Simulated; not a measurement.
# Collinear magnetic orders of EuS

A self-consistent run ends on one state, which hangs on the start. Several orders of EuS are therefore started and their energies compared.

Program: an electronic-structure code. Level of theory: LDA with U = 6 eV on Eu f; plane-wave spin-polarised DFT, collinear, default PAW files, self-consistent single point. Results are calculated unless marked as measured.

The database entry behind the starting cell differs from later determinations by our own check (0.1 to 0.3 % short, probably kX units), so it need not match the best structure at ambient conditions.

## 1. The starting structure

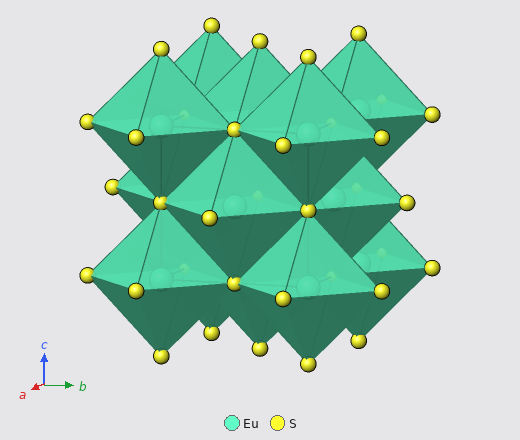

The starting structure, seen slightly off an axis (europium green, sulfur yellow). This picture shows the conventional cell, with its axes. Some periodic images of atoms are drawn too.

## 2. Order 1, typed as ferro +

The first start has every moment pointing the same way.

File input.yaml:

```yaml
crystal:
  lattice:
    - [0.0, 2.9785, 2.9785]
    - [2.9785, 0.0, 2.9785]
    - [2.9785, 2.9785, 0.0]
  atoms:
    - { symbol: Eu, position: [0.0, 0.0, 0.0], spin: 7.0 }
    - { symbol: S, position: [0.5, 0.5, 0.5] }
magnetization:
  spin_polarized: true
kpoints:
  mp_grid: { grid: [8, 8, 8] }
hamiltonian:
  xc: lda
  hubbard:
    sites: [{ species: Eu, l: f, u_eff: 6.0 }]
    projectors: ortho-atomic
scf:
  occupations: { method: fermi_dirac, width: 0.05 }
  lower_state_search: "off"
checkpoint:
  write: ground.run
  compress: false
  write_wavefunctions: false
  write_every: 100000
```

On the command line:

```sh
> dft run input.yaml --threads 4 --pin off --max-ram 8192MiB --backend cpu --events-out ev --progress --plain --runs-dir out
```

Numbers of over 12 decimals in the logs are rounded to 6 here.

The log of the run:

```text
Engine: dft, aarch64-unknown-linux-gnu
Pseudopotentials: kind: paw
Pseudopotential: Eu, paw, valence charge 17, recommended cutoff 420 eV (normal), Eu.paw
Pseudopotential: S, paw, valence charge 6, recommended cutoff 420 eV (normal), S.paw
Functional definition: SPW92
  exchange = slater_x
  correlation = pw_c
Crystal: 2 atoms, lattice volume = 52.847 Å³
Basis set: ecut = 420 eV, 1037 PW (Γ)
Bands: 19, of which v1, the nominal top of the filled ones, is band 12 counted from 1 (11 counted from 0)
Symmetry: 48 space group operations
Space group: Fm-3m (ITA 225), of the structure as read, at distance tolerance 3.8e-5 Å
Magnetic group: BNS 225.116 (UNI 1618), of the structure as read, at distance tolerance 3.8e-5 Å
k-points: 29 of 512
Non-local potential: Eu, projectors of the file, l = 0: 3, l = 1: 2, l = 2: 2, l = 3: 3
Non-local potential: S, projectors of the file, l = 0: 2, l = 1: 2, l = 2: 2
PAW form: soft (Blöchl's): semilocal exchange-correlation on the pseudo side does not see the compensation charge
PAW frozen core: Eu, regenerated for the run's functional, and the local potential with it (the file was generated under x = pbe(κ = 0.804, μ = 0.219515), c = pbe(β = 0.066725))
PAW frozen core: S, regenerated for the run's functional, and the local potential with it (the file was generated under x = pbe(κ = 0.804, μ = 0.219515), c = pbe(β = 0.066725))
PAW one-centre angular grid: Eu, 590 points (default); XC on 64 Gauss nodes
PAW one-centre angular grid: S, 110 points (default); XC on 64 Gauss nodes
Initial density: superposition of atomic densities (chi_scale 0.1, normalization cell)
Starting moments: Σ|m| = 7 μB on 1 of 2 sites
Initial wavefunctions: pseudopotential atomic-orbital guess
Functional: x = slater, c = lda
SCF iter   1: F=—  HF=-9437.846223 eV  |F-HF|=—  |Δ(HF+E_count)|=         —  Δρ=2.87e-1 (↑2.87e-1 ↓2.13e-1)  dr2=3.10e0  dr2_m=3.01e1  M=7.000 μB ∫|m|=7.236 μB  β_m=1.00  ethr=3.10e-3  ⟨swp⟩=5.8  Hψ=5372  notcnv=0
preconditioner: auto → none  [insulator: Δε(μ)=1.507 eV  Ē_g=13.089 eV  σ=0.050 eV  W_gap=1.00  n_scr=14 (ndim 8)  ℏωp=23.4 eV  f_vac=0.000  D(μ)=0.00/eV (n_scr^D=0)  ε∞_Penn≈4.2]
SCF iter   2: F=—  HF=-9430.349173 eV  |F-HF|=—  |Δ(HF+E_count)|=    7.50e0  Δρ=3.67e-2 (↑3.67e-2 ↓2.12e-2)  dr2=2.78e-1  dr2_m=3.56e-1  M=7.000 μB ∫|m|=7.169 μB  β_m=1.00  ethr=3.10e-3  ⟨swp⟩=3.4  Hψ=3177  notcnv=0  defer=102
SCF iter   3: F=—  HF=-9433.617381 eV  |F-HF|=—  |Δ(HF+E_count)|=    3.27e0  Δρ=1.07e-2 (↑1.07e-2 ↓5.14e-3)  dr2=5.92e-2  dr2_m=1.08e-2  M=7.000 μB ∫|m|=7.152 μB  β_m=1.00  ethr=1.21e-3  ⟨swp⟩=3.5  Hψ=2516  notcnv=0  defer=101
SCF iter   4: F=—  HF=-9436.716730 eV  |F-HF|=—  |Δ(HF+E_count)|=    3.10e0  Δρ=5.04e-3 (↑4.86e-3 ↓5.04e-3)  dr2=1.38e-2  dr2_m=5.95e-3  M=7.000 μB ∫|m|=7.139 μB  β_m=0.30  ethr=2.57e-4  ⟨swp⟩=3.4  Hψ=2418  notcnv=0  defer=101
Mixer restart at iter 4: flushing history
spin-set hold released at iteration 4 (site moments contracting): the magnetisation degrees of freedom join the quasi-Newton model from the next iteration; the mixer history was flushed
SCF iter   5: F=—  HF=-9438.215215 eV  |F-HF|=—  |Δ(HF+E_count)|=    1.50e0  Δρ=6.05e-3 (↑3.95e-3 ↓6.05e-3)  dr2=1.20e-2  dr2_m=7.55e-3  M=7.000 μB ∫|m|=7.132 μB  β_m=0.64  ethr=6.00e-5  ⟨swp⟩=2.8  Hψ=2202  notcnv=0  defer=103
SCF iter   6: F=—  HF=-9439.264925 eV  |F-HF|=—  |Δ(HF+E_count)|=    1.05e0  Δρ=8.12e-3 (↑8.12e-3 ↓4.42e-4)  dr2=2.86e-2  dr2_m=7.88e-3  M=7.000 μB ∫|m|=7.118 μB  β_m=0.54  ethr=5.22e-5  ⟨swp⟩=4.9  Hψ=3024  notcnv=0  defer=99
SCF iter   7: F=—  HF=-9439.254278 eV  |F-HF|=—  |Δ(HF+E_count)|=   1.06e-2  Δρ=1.29e-3 (↑9.48e-4 ↓1.29e-3)  dr2=5.11e-4  dr2_m=5.42e-4  M=7.000 μB ∫|m|=7.123 μB  β_m=0.57  ethr=5.22e-5  ⟨swp⟩=3.1  Hψ=2591  notcnv=0  defer=98
SCF iter   8: F=—  HF=-9439.255355 eV  |F-HF|=—  |Δ(HF+E_count)|=   1.08e-3  Δρ=6.43e-4 (↑6.43e-4 ↓5.11e-4)  dr2=1.39e-4  dr2_m=1.45e-4  M=7.000 μB ∫|m|=7.122 μB  β_m=0.59  ethr=2.22e-6  ⟨swp⟩=2.6  Hψ=1997  notcnv=0  defer=95
SCF iter   9: F=—  HF=-9439.255409 eV  |F-HF|=—  |Δ(HF+E_count)|=   5.46e-5  Δρ=2.18e-4 (↑1.80e-4 ↓2.18e-4)  dr2=2.87e-5  dr2_m=1.60e-5  M=7.000 μB ∫|m|=7.122 μB  β_m=0.55  ethr=6.02e-7  ⟨swp⟩=2.1  Hψ=1566  notcnv=0  defer=95
SCF iter  10: F=—  HF=-9439.255407 eV  |F-HF|=—  |Δ(HF+E_count)|=   2.29e-6  Δρ=5.46e-5 (↑3.50e-5 ↓5.46e-5)  dr2=1.29e-7  dr2_m=9.62e-7  M=7.000 μB ∫|m|=7.122 μB  β_m=0.74  ethr=1.25e-7  ⟨swp⟩=2.3  Hψ=1580  notcnv=0  defer=95
SCF iter  11: F=-9439.255408 eV  HF=-9439.255408 eV  |F-HF|=1.86e-9  |Δ(HF+E_count)|=   4.50e-7  Δρ=2.49e-6 (↑1.86e-6 ↓2.49e-6)  dr2=4.82e-9  dr2_m=4.81e-10  M=7.000 μB ∫|m|=7.122 μB  ethr=4.35e-10  ⟨swp⟩=8.0  Hψ=5281  notcnv=0
SCF 1 converged in 11 iterations: F = -9439.255408 eV  dr2 = 4.82e-9
  greatest PAW one-centre occupation: 1.000 electrons in one spin orbital (limit 2), on the Eu atom at site 0 (counted from 0), in its partial waves of l = 0
SCF converged after 11 iterations
Magnetization: 7.0000 μB (15.0000 up, 8.0000 down)
Absolute magnetization: 7.1220 μB (∫|ρ↑−ρ↓|, with the PAW one-centre terms)
Spin contamination: 0.0082 ħ² per cell (⟨S²⟩ above its minimum at these occupations)
Per-site moments (μB) at R_I (Å): [(6.866765, 1.22863125), (-0.057012, 1.22863125)]
Free energy (F): -9439.255408 eV
Harris-Foulkes:  -9439.255408 eV  (|F-HF|=1.86e-9)
Internal energy: -9439.255378 eV  (E = F + TS)
E sigma→0 (E₀):  -9439.255393 eV
Entropy (-TS):   -0.000029 eV (-0.015 meV/atom)
Fermi energy:    9.013716 eV
--- Per-component energies (eV) ---
  E_band       = -23.442920
  E_kinetic    = 457.296321
  E_local      = -2175.045019  (includes V_loc(G=0)·N_el)
  E_nonlocal   = 517.457586
  E_hartree    = 862.814166
  E_xc         = -271.473207
  E_vxc        = -289.664807  (∫ρ·V_xc dr)
  E_hubbard    = 0.180193  (on-site DFT+U / exact-exchange correction)
  E_vhub       = -20.528710  (the Hubbard potential's part of the band-sum identity)
  E_paw        = -6762.128824  (= ΣΔE_a)
  E_vpaw       = -238.583485  (= ΣTr[D̂ρ^β])
  E_aug_tail   = 0.000001  (compensation charges beyond the density's cutoff)
  E_ewald      = -2069.644683
  E_core_change = 1.288086  (= ΣΔE_core)
  E_smearing   = -0.000029  (= −TS)
  E_closure    = 0.000000  (closes the sum)
  Σ components = -9439.255408   (vs F -9439.255408, Δ=0.00e0)
Occupation matrices written to <dir>
```

It took 1.7 s on 4 threads of Arm Neoverse V1, shared host; peak memory 0.34 GiB; 4.9 s of CPU time.

In the SCF lines HF is the Harris–Foulkes energy and dr2 the Hartree energy of the density residual, in eV; the loop may stop once dr2 is under the threshold and the program's other checks hold. Hψ counts applications of the Hamiltonian.

Site moment by atom:

| atom | site moment (μB) |
| --- | --- |
| Eu1 | 6.87 |
| S2 | -0.06 |

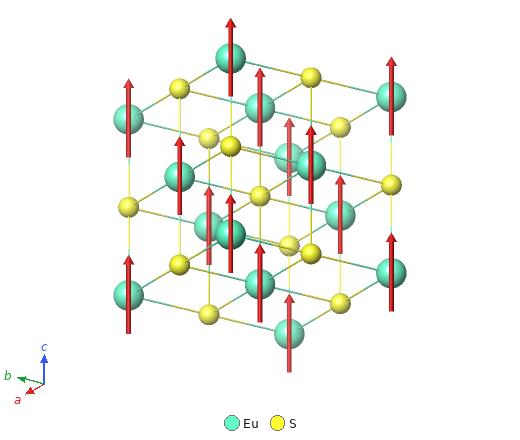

Site moment as arrows, the longest 6.87 μB. Up and down stand for the sign. Arrows give size and sign along the axis of quantisation, drawn up and down the page. Some periodic images of atoms are drawn too.

The run ends ferromagnetic, with moments up to 6.87 μB.

## 3. Order 2, typed as antiferro q=(0,1/2,1/2) +−

Wavevectors q are in fractions of the reciprocal vectors of the first cell as typed.

Now an order with opposed moments, at the same cutoff and smearing.

This order needs a doubled cell of 4 atoms.

input.yaml, the sections that differ from step 2:

```yaml
crystal:
  lattice:
    - [0.0, 2.9785, 2.9785]
    - [5.957, 0.0, 5.957]
    - [5.957, 2.9785, 2.9785]
  atoms:
    - { symbol: Eu, position: [0.0, 0.0, 0.0], spin: 7.0 }
    - { symbol: Eu, position: [0.0, 0.5, 0.0], spin: -7.0 }
    - { symbol: S, position: [0.5, 0.0, 0.5] }
    - { symbol: S, position: [0.5, 0.5, 0.5] }
kpoints:
  mp_grid: { grid: [8, 4, 8] }
# magnetization, hamiltonian, scf, checkpoint: as in step 2
```

The log of the run:

```text
basis.fft_grid_basis auto: the FFT boxes are laid along the combinations [[1, 0, 0], [0, 1, -1], [-1, 0, 1]] of the cell's own vectors, 4.212, 4.212 and 5.957 Å long. The dense box has 30×30×40 points. Along the cell's own vectors, as sized, it would have 30×60×50, 2.50 times as many. basis.fft_grid_basis: typed keeps the cell's own vectors: state it where this run's energies or levels are differenced outside the engine with another run's, or held beside a run that keeps those vectors.
[...]
Crystal: 4 atoms, lattice volume = 105.695 Å³
Basis set: ecut = 420 eV, 2071 PW (Γ), FFT grids on a1, a2−a3, −a1+a3
Bands: 36, of which v1, the nominal top of the filled ones, is band 23 counted from 1 (22 counted from 0)
Symmetry: 16 space group operations
[...]
k-points: 39 of 256
[...]
Starting moments: Σ|m| = 14 μB on 2 of 4 sites
Starting magnetic order: antiferromagnet; a translation exchanges its spin sublattices: spin-degenerate at every k-point
[...]
SCF iter   1: F=—  HF=-18875.906431 eV  |F-HF|=—  |Δ(HF+E_count)|=         —  Δρ=2.53e-1 (↑2.53e-1 ↓2.53e-1)  dr2=6.24e0  dr2_m=6.02e1  M=0.000 μB ∫|m|=14.304 μB  β_m=1.00  ethr=3.10e-3  ⟨swp⟩=5.9  Hψ=5760  notcnv=0  defer=14
[...]
spin=Collinear: Resta preconditioning applied to the charge; magnetization (m = ρ↑ − ρ↓) channel mixes plain (no charge-response kernel on spin).
SCF iter   2: F=—  HF=-18861.453756 eV  |F-HF|=—  |Δ(HF+E_count)|=    1.45e1  Δρ=3.74e-2 (↑3.74e-2 ↓3.74e-2)  dr2=1.55e0  dr2_m=1.00e0  M=0.000 μB ∫|m|=14.173 μB  β_m=1.00  ethr=3.10e-3  ⟨swp⟩=3.2  Hψ=4004  notcnv=0  defer=246
[...]
SCF iter  12: F=-18878.496815 eV  HF=-18878.496815 eV  |F-HF|=1.94e-9  |Δ(HF+E_count)|=   2.04e-8  Δρ=1.19e-6 (↑1.19e-6 ↓1.19e-6)  dr2=2.56e-9  dr2_m=5.22e-10  M=0.000 μB ∫|m|=14.078 μB  ethr=2.17e-10  ⟨swp⟩=16.3  Hψ=8229  notcnv=0
SCF 1 converged in 12 iterations: F = -18878.496815 eV  dr2 = 2.56e-9
[...]
SCF converged after 12 iterations
Magnetization: 0.0000 μB (23.0000 up, 23.0000 down)
Absolute magnetization: 14.0774 μB (∫|ρ↑−ρ↓|, with the PAW one-centre terms)
[...]
Per-site moments (μB) at R_I (Å): [(6.860328, 1.228631), (-6.860328, 1.22863125), (0.020181, 1.22863125), (-0.020181, 1.228631)]
Free energy (F): -18878.496815 eV
[...]
Internal energy: -18878.496812 eV  (E = F + TS)
E sigma→0 (E₀):  -18878.496813 eV
Entropy (-TS):   -0.000003 eV (-0.001 meV/atom)
Fermi energy:    9.009506 eV
[...]
Occupation matrices written to <dir>
```

The job ended after 4.3 s (4 threads; peak memory 0.58 GiB).

Site moment by atom:

| atom | site moment (μB) |
| --- | --- |
| Eu1 | 6.86 |
| Eu2 | -6.86 |
| S3 | 0.02 |
| S4 | -0.02 |

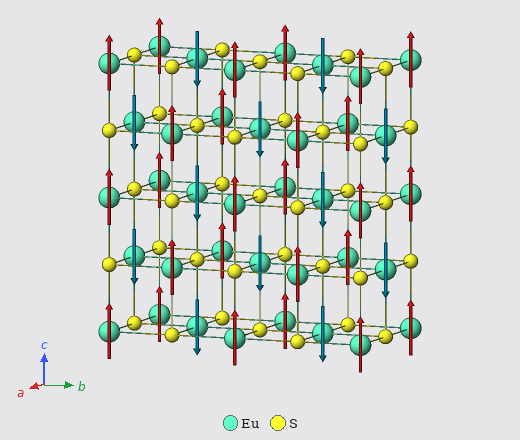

Site moment as arrows, the longest 6.86 μB. Up and down stand for the sign. Arrows give size and sign along the axis of quantisation, drawn up and down the page. The two directions have two colours. 1×2×2 conventional cells are drawn. Some periodic images of atoms are drawn too.

The run ends antiferromagnetic, with moments up to 6.86 μB, 3.50 meV an atom above the first run in free energy.

## 4. Run 3 (antiferro q=(0,0,1/2) +−)

A self-consistent run from these starting moments shows which magnetic state they lead to.

This order needs a doubled cell of 4 atoms.

This run holds the same structure in another cell (b 8.424 → 4.212 Å, c 7.296 → 8.424 Å, α 30.0 → 60.0°, β 54.7 → 60.0°).

input.yaml, the sections that differ from step 3:

```yaml
crystal:
  lattice:
    - [0.0, 2.9785, 2.9785]
    - [2.9785, 0.0, 2.9785]
    - [5.957, 5.957, 0.0]
  atoms:
    - { symbol: Eu, position: [0.0, 0.0, 0.0], spin: 7.0 }
    - { symbol: Eu, position: [0.0, 0.0, 0.5], spin: -7.0 }
    - { symbol: S, position: [0.5, 0.5, 0.25] }
    - { symbol: S, position: [0.5, 0.5, 0.75] }
kpoints:
  mp_grid: { grid: [8, 8, 4] }
# magnetization, hamiltonian, scf, checkpoint: as in step 3
```

The log of the run:

```text
[...]
Crystal: 4 atoms, lattice volume = 105.695 Å³
Basis set: ecut = 420 eV, 2093 PW (Γ)
Bands: 36, of which v1, the nominal top of the filled ones, is band 23 counted from 1 (22 counted from 0)
Symmetry: 12 space group operations
[...]
k-points: 35 of 256
[...]
Starting moments: Σ|m| = 14 μB on 2 of 4 sites
[...]
Per-site moments (μB) at R_I (Å): [(6.867054, 1.228631), (-6.867054, 1.22863125), (8.280749721781716e-18, 1.22863125), (-3.0576361300962015e-17, 1.228631)]
Free energy (F): -18878.502529 eV
[...]
Internal energy: -18878.502528 eV  (E = F + TS)
E sigma→0 (E₀):  -18878.502528 eV
Entropy (-TS):   -0.000001 eV (-0.000 meV/atom)
Fermi energy:    8.967283 eV
[...]
Occupation matrices written to <dir>
[key lines of the parts left out:]
SCF converged after 12 iterations
Magnetization: 0.0000 μB (23.0000 up, 23.0000 down)
```

Elapsed: 4 s, on 4 threads; peak memory 0.57 GiB; 13 s of CPU time.

Site moment by atom:

```
atom  site moment (μB)
 Eu1              6.87
 Eu2             -6.87
  S3              0.00
  S4              0.00
```

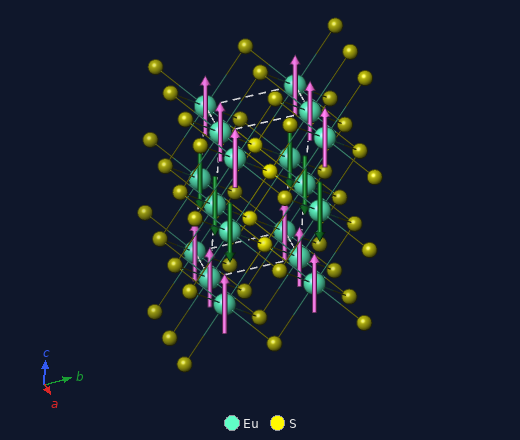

Site moment as arrows, the longest 6.87 μB. Up and down stand for the sign. Arrows give size and sign along the axis of quantisation, drawn up and down the page. The two directions have two colours. 2×1×1 cells are drawn. Some periodic images of atoms are drawn too.

The run ends antiferromagnetic, with moments up to 6.87 μB, 2.07 meV an atom above the first run in free energy.

## 5. The states side by side

Lowest of the starts tried; no proof of the ground state. Ranking, by row:

```csv
typed order,final state,order kept,energy over the lowest (meV an atom),energy (meV a magnetic atom),largest moment (μB),net moment (μB a cell),atoms
ferro +,ferromagnetic,yes,0,0,6.867,7,2
"antiferro q=(0,0,1/2) +-",antiferromagnetic,yes,2.072,4.143,6.867,0,4
"antiferro q=(0,1/2,1/2) +-",antiferromagnetic,yes,3.5,7,6.86,0,4
```

## 6. Check by the couplings

Couplings from a run on the lowest state (constrained moments), the nearest shells, then any above a tenth of the largest J:

```
 pair  distance (Å)  mean J (meV)  range within the shell (meV)
Eu–Eu          4.21         0.466                             0
Eu–Eu          5.96        -0.113                             0
Eu–Eu          7.30       -1.8e-4                             0
Eu–Eu          8.42       0.00644                             0
Eu–Eu          9.42        9.2e-4                             0
Eu–Eu         10.32        4.0e-5                             0
```

With E = −Σ J e·e over ordered pairs, summed pair by pair out to 11.14 Å, the orders cost (meV a magnetic atom):

```csv
typed order,self-consistent,from the couplings
ferro +,0.0,0.0
"antiferro q=(0,0,1/2) +-",4.1,4.2
"antiferro q=(0,1/2,1/2) +-",7.0,7.5
```

## 7. What came out

| Property | Result |
| --- | --- |
| lowest state found | ferromagnetic (typed ferro +) |
| largest site moment in that state | 6.87 μB |
| net moment a cell in that state | 7 μB |
| next state | antiferromagnetic, 4.14 meV a magnetic atom higher |

In words: Of the runs that finished, the ferromagnetic state from the start «ferro +» lies lowest, with moments up to 6.87 μB, 4.1 meV a magnetic atom below the next, an antiferromagnetic state. The moments on Eu change by no more than 1 % between the orders, so they keep their size. The couplings rank the orders as the self-consistent runs do; the largest miss is 0.469 meV, on an order at 7.00 meV.

Caveats: Only 3 distinct collinear end states were compared; further patterns, canted and longer-period orders are not in the ranking. The cell is a database entry; whether it is the phase that this substance takes at low temperature was not checked, so the results belong to this structure alone. The program's own search for lower states was off in the run that this rests on. The 4f shell is half filled, so it carries no orbital moment to first order.

[Logs and program files are shortened in this print: banners, set-up blocks, solver, clock and traceback lines can be left out without a mark of their own.]

[Logs are printed without paths, hosts, clocks, repeated set-up lines and the standing remarks that a program may print on its own settings, such as how far it seeks lower states.]

[Hosts, paths, dates, database ids (printed as entryN), source tags and the programs' standing remarks are cut or masked in the printed files.]

[Where a cell is said to come from a database of computed structures, the database is the Materials Project.]
